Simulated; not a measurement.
# SnO2 (Cassiterite) under biaxial strain, [001] free

How do the gap, the valleys and the masses of SnO2 (Cassiterite) change in a film strained to its substrate, grown along [001]? The cell was relaxed beforehand at this level; its volume lies 1.3 % over that of the starting entry.

Calculated with an electronic-structure code; DFT r2SCAN, scalar-relativistic, plane waves, PAW; PAW set soft_1.

## 1. The structure

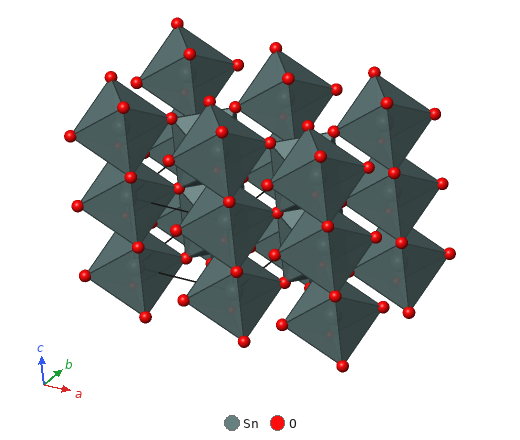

The cell as given, from a free direction (tin teal, oxygen red). 2×1×2 cells are drawn. Some periodic images of atoms are drawn too.

## 2. Tighter thresholds

The runs that follow take small differences, which need a base closer to rest than an ordinary relaxation gives.

input.yaml reads:

```yaml
crystal:
  lattice:
    - [4.7582826507, 0.0, 0.0]
    - [0.0, 4.7582826507, 0.0]
    - [0.0, 0.0, 3.2000342779]
  atoms:
    - { symbol: Sn, position: [0.0, 0.0, 0.0] }
    - { symbol: Sn, position: [0.5, 0.5, 0.5] }
    - { symbol: O, position: [0.3059045337, 0.3059045337, 0.0] }
    - { symbol: O, position: [0.1940954663, 0.8059045337, 0.5] }
    - { symbol: O, position: [0.6940954663, 0.6940954663, 0.0] }
    - { symbol: O, position: [0.8059045337, 0.1940954663, 0.5] }
kpoints:
  mp_grid: { grid: [6, 6, 8] }
hamiltonian:
  xc: r2scan
  pseudopotentials: { kind: paw, paw: { folder: soft_1 } }
scf:
  occupations: { method: fixed }
output:
  forces: true
  stress: true
  eigenvalues: true
basis:
  ecutwfc: 600.0
relax:
  adjacent_minimum: "off"
  f_tol: 0.001
  max_steps: 60
  cell: { stress_tol: 0.01 }
```

Run with:

```console
$ dft run input.yaml --threads 4 --pin off --max-ram 9216MiB --backend cpu --events-out ev --progress --plain --runs-dir out
```

Numbers of over 12 decimals in the logs are rounded to 6 here.

What it wrote:

```text
Engine: dft, x86_64-unknown-linux-gnu
Pseudopotentials: kind: paw
Pseudopotential: Sn, paw, valence charge 14, recommended cutoff 500 eV (meta_gga), soft_1/Sn.paw
Pseudopotential: O, paw, valence charge 6, recommended cutoff 500 eV (meta_gga), soft_1/O.paw
Functional definition: r2SCAN
  parameter k0 = 0.174
  parameter k1 = 0.065
  parameter a1 = 4.9479
[...]
cell:  # Å, volume = 72.4528 Å³
    - [4.7582826507, 0.0, 0.0]
    - [0.0, 4.7582826507, 0.0]
    - [0.0, 0.0, 3.2000342779]
  atoms:
    - { symbol: Sn, position: [0.0, 0.0, 0.0] }
    - { symbol: Sn, position: [0.5, 0.5, 0.5] }
    - { symbol: O, position: [0.3059045337, 0.3059045337, 0.0] }
    - { symbol: O, position: [0.194095, 0.8059045337, 0.5] }
    - { symbol: O, position: [0.6940954663, 0.6940954663, 0.0] }
    - { symbol: O, position: [0.8059045337, 0.194095, 0.5] }
[key lines of the parts left out:]
SCF converged after 5 iterations
Free energy (F): -14352.578979 eV
Fermi energy:    8.933441 eV
P = ⅓ Tr σ = 0.0028 GPa (0.028 kbar)
```

Elapsed: 16 s, on 4 threads of Intel Xeon at 2.70GHz, shared host; peak memory 0.68 GiB; 58 s of CPU time.

Little changed from the start: no atom moved by 0.005 Å and no cell edge by 0.1 %.

Numbers from this step:

| Property | Result |
| --- | --- |
| free energy | -14352.5790 eV |
| pressure | 0.002778 GPa |
| energy per atom | -2392.0965 eV |
| volume per atom | 12.08 Å³/atom |
| VBM k | 0, 0, 0 |
| CBM k | 0, 0, 0 |
| gap on the ground-state mesh | 1.794 eV |
| direct gap on the ground-state mesh | 1.794 eV |

## 3. Cell, strain +0 %

The atoms that the input leaves free are moved downhill until their forces fall under the threshold; the cell stays fixed.

The unstrained member of the series.

input.yaml, as its differences from that of step 2:

```diff
@@ -18,3 +18,3 @@
 scf:
-  occupations: { method: fixed }
+  occupations: { method: gaussian, width: 0.02 }
 output:
@@ -29,2 +29 @@
   max_steps: 60
-  cell: { stress_tol: 0.01 }
```

What it wrote:

```text
[...]
F+E_penalty+E_count = -14352.57897899 eV   max|allowed force component| = 8.857e-5 eV/Å
  atoms:
    - { symbol: Sn, position: [0.0, 0.0, 0.0] }
    - { symbol: Sn, position: [0.5, 0.5, 0.5] }
    - { symbol: O, position: [0.3059045337, 0.3059045337, 0.0] }
    - { symbol: O, position: [0.194095, 0.8059045337, 0.5] }
    - { symbol: O, position: [0.6940954663, 0.6940954663, 0.0] }
    - { symbol: O, position: [0.8059045337, 0.194095, 0.5] }
[key lines of the parts left out:]
SCF converged after 2 iterations
Free energy (F): -14352.578979 eV
Fermi energy:    9.830665 eV
P = ⅓ Tr σ = 0.0027 GPa (0.027 kbar)
```

Wall time 18 s (4 threads); peak memory 0.69 GiB; 63 s of CPU time.

No atom moved by 0.005 Å in the relaxation.

The pressure is 0.00 GPa.

## 4. Band edges, strain +0 %

The curvature is taken from levels at small steps around each extremum, in 13 directions and at two step lengths.

input.yaml, the sections that differ from step 3:

```yaml
scf:
  occupations: { method: gaussian, width: 0.01 }
  n_extra_bands: 12
output:
  eigenvalues: true
  eigenstates:
    kpoints:
      - [0.0, 0.0, 0.0]
      - [0.006058434, 0.0, 0.0]
      - [0.0, 0.006058434, 0.0]
      - [0.0, 0.0, 0.00407441]
      - [0.00428396, 0.00428396, 0.0]
      - [0.00428396, -0.00428396, 0.0]
      - [0.00428396, 0.0, 0.002881043]
      - [0.00428396, 0.0, -0.002881043]
      [... 98 more points cut here ...]
checkpoint:
  read: start.run
  write: ck
  compress: false
  write_wavefunctions: false
  write_every: 100000
# crystal, kpoints, hamiltonian, basis: as in step 3
# relax: removed
```

What it wrote:

```text
[...]
Crystal: 6 atoms, lattice volume = 72.453 Å³
Basis set: ecut = 600 eV, 2441 PW (Γ), exchange–correlation on 160×160×108 points (64 copies of the dense FFT grid, shifted against one another)
Bands: 38, of which v1, the nominal top of the filled ones, is band 26 counted from 1 (25 counted from 0)
Symmetry: 16 space group operations
[...]
k-points: 50 of 288
[...]
--- Band table (eV; the first three rows and the last of 50) ---
  k-point 0: bands = [... 22 lower, 7.7365, 8.1652, 8.1652, 8.9334, 10.7279, 15.7753, 15.9895, 15.9895, ... 8 higher]
  k-point 1: bands = [... 22 lower, 7.1720, 8.1987, 8.1987, 8.8021, 11.6617, 16.0993, 16.6470, 16.6470, ... 8 higher]
  k-point 2: bands = [... 22 lower, 6.4925, 8.0944, 8.0944, 8.4312, 13.3023, 16.5827, 18.1185, 18.1185, ... 8 higher]
  k-point 49: bands = [... 22 lower, 7.9847, 7.9847, 8.0855, 8.0855, 14.4681, 14.4681, 18.5860, 18.5860, ... 8 higher]
[key lines of the parts left out:]
SCF converged after 2 iterations
Free energy (F): -14352.578979 eV
Fermi energy:    9.830662 eV
```

Elapsed: 12 s, on 4 threads; peak memory 0.66 GiB.

Principal masses from central differences at 0.008 and 0.03 1/Å; none where several bands meet, where no mass tensor could be fitted or where the gap at the point is too small for a parabola. Band extrema:

```tsv
band	point	k1	k2	k3	valleys in the zone	degeneracy	E - E_VBM (eV)	direct gap there (eV)	m1 (m_e)	m2 (m_e)	m3 (m_e)	DOS mass of one valley (m_e)	conductivity mass (m_e)	non-parabolicity (1/eV)
conduction	Γ	0	0	0	1	1	1.794	1.794	0.194	0.23	0.23	0.217	0.217	-
valence	Γ	0	0	0	1	1	0	1.794	1.31	1.31	1.73	1.44	1.42	-
```

The gap is 1.794 eV.

## 5. Cell, strain -0.5 %

The strain in the plane is imposed. The free axis is adjusted in a few runs until its stress vanishes, with the ions relaxed where symmetry leaves them free; the last run is shown.

The cell differs from the one that the last finished run ended in (a 4.758 → 4.734 Å, b 4.758 → 4.734 Å, c 3.200 → 3.211 Å).

input.yaml reads:

```yaml
crystal:
  lattice:
    - [4.7344912374, 0.0, 0.0]
    - [0.0, 4.7344912374, 0.0]
    - [0.0, 0.0, 3.2113430372]
  atoms:
    - { symbol: Sn, position: [0.0, 0.0, 0.0] }
    - { symbol: Sn, position: [0.5, 0.5, 0.5] }
    - { symbol: O, position: [0.3059045337, 0.3059045337, 0.0] }
    - { symbol: O, position: [0.1940954663, 0.8059045337, 0.5] }
    - { symbol: O, position: [0.6940954663, 0.6940954663, 0.0] }
    - { symbol: O, position: [0.8059045337, 0.1940954663, 0.5] }
kpoints:
  mp_grid: { grid: [6, 6, 8] }
hamiltonian:
  xc: r2scan
  pseudopotentials: { kind: paw, paw: { folder: soft_1 } }
scf:
  occupations: { method: gaussian, width: 0.02 }
output:
  forces: true
  stress: true
  eigenvalues: true
basis:
  ecutwfc: 600.0
relax:
  adjacent_minimum: "off"
  f_tol: 0.001
  max_steps: 60
```

What it wrote:

```text
[...]
Crystal: 6 atoms, lattice volume = 71.984 Å³
Basis set: ecut = 600 eV, 2425 PW (Γ), exchange–correlation on 160×160×108 points (64 copies of the dense FFT grid, shifted against one another)
Bands: 32, of which v1, the nominal top of the filled ones, is band 26 counted from 1 (25 counted from 0)
Symmetry: 16 space group operations
[...]
--- Relaxed structure (2 steps of the walk, 2 accepted, 0 SCFs on fresh bases) ---
  F+E_penalty+E_count = -14352.57527589 eV   max|allowed force component| = 9.245e-4 eV/Å
  atoms:
    - { symbol: Sn, position: [0.0, 0, 0.0] }
    - { symbol: Sn, position: [0.500000, 0.500000, 0.5] }
    - { symbol: O, position: [0.305926, 0.305926, 0.0] }
    - { symbol: O, position: [0.194074, 0.805926, 0.5] }
    - { symbol: O, position: [0.694074, 0.694074, 0.0] }
    - { symbol: O, position: [0.805926, 0.194074, 0.5] }
[key lines of the parts left out:]
SCF converged after 2 iterations
Free energy (F): -14352.575276 eV
Fermi energy:    9.955667 eV
P = ⅓ Tr σ = 1.0958 GPa (10.958 kbar)
```

It took 20 s on 4 threads; peak memory 0.68 GiB; 72 s of CPU time.

No atom moved by 0.005 Å in the relaxation.

With a free strain of +0.35 %, built into this cell, the stress on the free axis is gone.

## 6. Band edges, strain -0.5 %

input.yaml reads:

```yaml
crystal:
  lattice:
    - [4.7344912374, 0.0, 0.0]
    - [0.0, 4.7344912374, 0.0]
    - [0.0, 0.0, 3.2113430372]
  atoms:
    - { symbol: Sn, position: [0.0, 0.0, 0.0] }
    - { symbol: Sn, position: [0.5, 0.5, 0.5] }
    - { symbol: O, position: [0.3059260957, 0.3059260957, 0.0] }
    - { symbol: O, position: [0.1940739043, 0.8059260957, 0.5] }
    - { symbol: O, position: [0.6940739043, 0.6940739043, 0.0] }
    - { symbol: O, position: [0.8059260957, 0.1940739043, 0.5] }
kpoints:
  mp_grid: { grid: [6, 6, 8] }
hamiltonian:
  xc: r2scan
  pseudopotentials: { kind: paw, paw: { folder: soft_1 } }
scf:
  occupations: { method: gaussian, width: 0.01 }
  n_extra_bands: 12
output:
  eigenvalues: true
  eigenstates:
    kpoints:
      - [0.0, 0.0, 0.0]
      - [0.006028141, 0.0, 0.0]
      - [0.0, 0.006028141, 0.0]
      - [0.0, 0.0, 0.004088809]
      - [0.00426254, 0.00426254, 0.0]
      - [0.00426254, -0.00426254, 0.0]
      - [0.00426254, 0.0, 0.002891225]
      - [0.00426254, 0.0, -0.002891225]
      [... 98 more points cut here ...]
basis:
  ecutwfc: 600.0
checkpoint:
  read: start.run
  write: ck
  compress: false
  write_wavefunctions: false
  write_every: 100000
```

What it wrote:

```text
[...]
Crystal: 6 atoms, lattice volume = 71.984 Å³
Basis set: ecut = 600 eV, 2425 PW (Γ), exchange–correlation on 160×160×108 points (64 copies of the dense FFT grid, shifted against one another)
Bands: 38, of which v1, the nominal top of the filled ones, is band 26 counted from 1 (25 counted from 0)
Symmetry: 16 space group operations
[...]
k-points: 50 of 288
[...]
--- Band table (eV; the first three rows and the last of 50) ---
  k-point 0: bands = [... 22 lower, 7.8203, 8.2706, 8.2706, 9.0325, 10.8788, 15.8555, 16.0664, 16.0664, ... 8 higher]
  k-point 1: bands = [... 22 lower, 7.2605, 8.3018, 8.3018, 8.8986, 11.8070, 16.1859, 16.7223, 16.7223, ... 8 higher]
  k-point 2: bands = [... 22 lower, 6.6244, 8.1938, 8.1938, 8.5216, 13.4533, 16.6968, 18.1939, 18.1939, ... 8 higher]
  k-point 49: bands = [... 22 lower, 8.0877, 8.0877, 8.1915, 8.1915, 14.6454, 14.6454, 18.7245, 18.7245, ... 8 higher]
[key lines of the parts left out:]
SCF converged after 2 iterations
Free energy (F): -14352.575276 eV
Fermi energy:    9.955664 eV
```

Elapsed: 14 s, on 4 threads; peak memory 0.67 GiB.

Principal masses from central differences at 0.008 and 0.03 1/Å; none where several bands meet, where no mass tensor could be fitted or where the gap at the point is too small for a parabola. Band extrema:

```tsv
band	point	k1	k2	k3	valleys in the zone	degeneracy	E - E_VBM (eV)	direct gap there (eV)	m1 (m_e)	m2 (m_e)	m3 (m_e)	DOS mass of one valley (m_e)	conductivity mass (m_e)	non-parabolicity (1/eV)
conduction	Γ	0	0	0	1	1	1.846	1.846	0.195	0.23	0.23	0.218	0.217	-
valence	Γ	0	0	0	1	1	0	1.846	1.31	1.31	1.68	1.42	1.41	-
```

The gap is 1.846 eV, +52 meV against the first member of the series.

## 7. Cell, strain +0.5 %

The cell differs from the one that the last finished run ended in (a 4.734 → 4.782 Å, b 4.734 → 4.782 Å, c 3.211 → 3.189 Å).

input.yaml reads:

```yaml
crystal:
  lattice:
    - [4.782074064, 0.0, 0.0]
    - [0.0, 4.782074064, 0.0]
    - [0.0, 0.0, 3.1891510071]
  atoms:
    - { symbol: Sn, position: [0.0, 0.0, 0.0] }
    - { symbol: Sn, position: [0.5, 0.5, 0.5] }
    - { symbol: O, position: [0.3059045337, 0.3059045337, 0.0] }
    - { symbol: O, position: [0.1940954663, 0.8059045337, 0.5] }
    - { symbol: O, position: [0.6940954663, 0.6940954663, 0.0] }
    - { symbol: O, position: [0.8059045337, 0.1940954663, 0.5] }
kpoints:
  mp_grid: { grid: [6, 6, 8] }
hamiltonian:
  xc: r2scan
  pseudopotentials: { kind: paw, paw: { folder: soft_1 } }
scf:
  occupations: { method: gaussian, width: 0.02 }
output:
  forces: true
  stress: true
  eigenvalues: true
basis:
  ecutwfc: 600.0
relax:
  adjacent_minimum: "off"
  f_tol: 0.001
  max_steps: 60
```

What it wrote:

```text
[...]
Crystal: 6 atoms, lattice volume = 72.930 Å³
Basis set: ecut = 600 eV, 2457 PW (Γ), exchange–correlation on 160×160×108 points (64 copies of the dense FFT grid, shifted against one another)
Bands: 32, of which v1, the nominal top of the filled ones, is band 26 counted from 1 (25 counted from 0)
Symmetry: 16 space group operations
[...]
--- Relaxed structure (3 steps of the walk, 3 accepted, 0 SCFs on fresh bases) ---
  F+E_penalty+E_count = -14352.57538794 eV   max|allowed force component| = 3.326e-4 eV/Å
  atoms:
    - { symbol: Sn, position: [0, 0, 0.0] }
    - { symbol: Sn, position: [0.500000, 0.500000, 0.5] }
    - { symbol: O, position: [0.305912, 0.305912, 0.0] }
    - { symbol: O, position: [0.194088, 0.805912, 0.5] }
    - { symbol: O, position: [0.694088, 0.694088, 0.0] }
    - { symbol: O, position: [0.805912, 0.194088, 0.5] }
[key lines of the parts left out:]
SCF converged after 2 iterations
Free energy (F): -14352.575388 eV
Fermi energy:    9.704938 eV
P = ⅓ Tr σ = -1.0531 GPa (-10.531 kbar)
```

The job ended after 22 s (4 threads; peak memory 0.68 GiB).

No atom moved by 0.005 Å in the relaxation.

With a free strain of -0.34 %, built into this cell, the stress on the free axis is gone.

## 8. Band edges, strain +0.5 %

input.yaml reads:

```yaml
crystal:
  lattice:
    - [4.782074064, 0.0, 0.0]
    - [0.0, 4.782074064, 0.0]
    - [0.0, 0.0, 3.1891510071]
  atoms:
    - { symbol: Sn, position: [0.0, 0.0, 0.0] }
    - { symbol: Sn, position: [0.5, 0.5, 0.5] }
    - { symbol: O, position: [0.3059123067, 0.3059123067, 0.0] }
    - { symbol: O, position: [0.1940876933, 0.8059123067, 0.5] }
    - { symbol: O, position: [0.6940876933, 0.6940876933, 0.0] }
    - { symbol: O, position: [0.8059123067, 0.1940876933, 0.5] }
kpoints:
  mp_grid: { grid: [6, 6, 8] }
hamiltonian:
  xc: r2scan
  pseudopotentials: { kind: paw, paw: { folder: soft_1 } }
scf:
  occupations: { method: gaussian, width: 0.01 }
  n_extra_bands: 12
output:
  eigenvalues: true
  eigenstates:
    kpoints:
      - [0.0, 0.0, 0.0]
      - [0.006088726, 0.0, 0.0]
      - [0.0, 0.006088726, 0.0]
      - [0.0, 0.0, 0.004060553]
      - [0.004305379, 0.004305379, 0.0]
      - [0.004305379, -0.004305379, 0.0]
      - [0.004305379, 0.0, 0.002871245]
      - [0.004305379, 0.0, -0.002871245]
      [... 98 more points cut here ...]
basis:
  ecutwfc: 600.0
checkpoint:
  read: start.run
  write: ck
  compress: false
  write_wavefunctions: false
  write_every: 100000
```

What it wrote:

```text
[...]
Crystal: 6 atoms, lattice volume = 72.930 Å³
Basis set: ecut = 600 eV, 2457 PW (Γ), exchange–correlation on 160×160×108 points (64 copies of the dense FFT grid, shifted against one another)
Bands: 38, of which v1, the nominal top of the filled ones, is band 26 counted from 1 (25 counted from 0)
Symmetry: 16 space group operations
[...]
k-points: 50 of 288
[...]
--- Band table (eV; the first three rows and the last of 50) ---
  k-point 0: bands = [... 22 lower, 7.6525, 8.0593, 8.0593, 8.8331, 10.5768, 15.6900, 15.9101, 15.9101, ... 8 higher]
  k-point 1: bands = [... 22 lower, 7.0832, 8.0953, 8.0953, 8.7045, 11.5157, 16.0075, 16.5687, 16.5687, ... 8 higher]
  k-point 2: bands = [... 22 lower, 6.3600, 7.9948, 7.9948, 8.3399, 13.1499, 16.4633, 18.0384, 18.0384, ... 8 higher]
  k-point 49: bands = [... 22 lower, 7.8813, 7.8813, 7.9797, 7.9797, 14.2915, 14.2915, 18.4448, 18.4448, ... 8 higher]
[key lines of the parts left out:]
SCF converged after 2 iterations
Free energy (F): -14352.575388 eV
Fermi energy:    9.704935 eV
```

Run time: 14 s. Hardware: 4 threads; peak memory 0.66 GiB; 53 s of CPU time.

Principal masses from central differences at 0.008 and 0.03 1/Å; none where several bands meet, where no mass tensor could be fitted or where the gap at the point is too small for a parabola. Band extrema:

```tsv
band	point	k1	k2	k3	valleys in the zone	degeneracy	E - E_VBM (eV)	direct gap there (eV)	m1 (m_e)	m2 (m_e)	m3 (m_e)	DOS mass of one valley (m_e)	conductivity mass (m_e)	non-parabolicity (1/eV)
conduction	Γ	0	0	0	1	1	1.744	1.744	0.193	0.231	0.231	0.217	0.217	-
valence	Γ	0	0	0	1	1	0	1.744	1.31	1.31	1.77	1.45	1.43	-
```

The gap is 1.744 eV, -51 meV against the first member of the series.

## 9. Cell, strain -1 %

The cell differs from the one that the last finished run ended in (a 4.782 → 4.711 Å, b 4.782 → 4.711 Å, c 3.189 → 3.223 Å).

input.yaml reads:

```yaml
crystal:
  lattice:
    - [4.7106998242, 0.0, 0.0]
    - [0.0, 4.7106998242, 0.0]
    - [0.0, 0.0, 3.2231394494]
  atoms:
    - { symbol: Sn, position: [0.0, 0.0, 0.0] }
    - { symbol: Sn, position: [0.5, 0.5, 0.5] }
    - { symbol: O, position: [0.3059045337, 0.3059045337, 0.0] }
    - { symbol: O, position: [0.1940954663, 0.8059045337, 0.5] }
    - { symbol: O, position: [0.6940954663, 0.6940954663, 0.0] }
    - { symbol: O, position: [0.8059045337, 0.1940954663, 0.5] }
kpoints:
  mp_grid: { grid: [6, 6, 8] }
hamiltonian:
  xc: r2scan
  pseudopotentials: { kind: paw, paw: { folder: soft_1 } }
scf:
  occupations: { method: gaussian, width: 0.02 }
output:
  forces: true
  stress: true
  eigenvalues: true
basis:
  ecutwfc: 600.0
relax:
  adjacent_minimum: "off"
  f_tol: 0.001
  max_steps: 60
```

What it wrote:

```text
[...]
Crystal: 6 atoms, lattice volume = 71.524 Å³
Basis set: ecut = 600 eV, 2401 PW (Γ), exchange–correlation on 160×160×108 points (64 copies of the dense FFT grid, shifted against one another)
Bands: 32, of which v1, the nominal top of the filled ones, is band 26 counted from 1 (25 counted from 0)
Symmetry: 16 space group operations
[...]
--- Relaxed structure (3 steps of the walk, 3 accepted, 0 SCFs on fresh bases) ---
  F+E_penalty+E_count = -14352.56404562 eV   max|allowed force component| = 1.503e-5 eV/Å
  atoms:
    - { symbol: Sn, position: [0, 0, 0.0] }
    - { symbol: Sn, position: [0.5, 0.5, 0.500000] }
    - { symbol: O, position: [0.306007, 0.306007, 0.0] }
    - { symbol: O, position: [0.193993, 0.806007, 0.500000] }
    - { symbol: O, position: [0.693993, 0.693993, 0.0] }
    - { symbol: O, position: [0.806007, 0.193993, 0.500000] }
[key lines of the parts left out:]
SCF converged after 2 iterations
Free energy (F): -14352.564046 eV
Fermi energy:    10.079609 eV
P = ⅓ Tr σ = 2.2255 GPa (22.255 kbar)
```

Elapsed: 25 s, on 4 threads; peak memory 0.69 GiB; 89 s of CPU time.

Hardly anything moved in the relaxation; the energy changed by under 0.2 meV an atom.

With a free strain of +0.72 %, built into this cell, the stress on the free axis is gone.

(Continued in part 2 of 3.)

[Launcher and loader lines and one remark on files are left out of these logs.]

[Logs are printed without paths, hosts, clocks, repeated set-up lines and the standing remarks that a program may print on its own settings, such as how far it seeks lower states.]

[Hosts, paths, dates, database ids (printed as entryN), source tags and the programs' standing remarks are cut or masked in the printed files.]
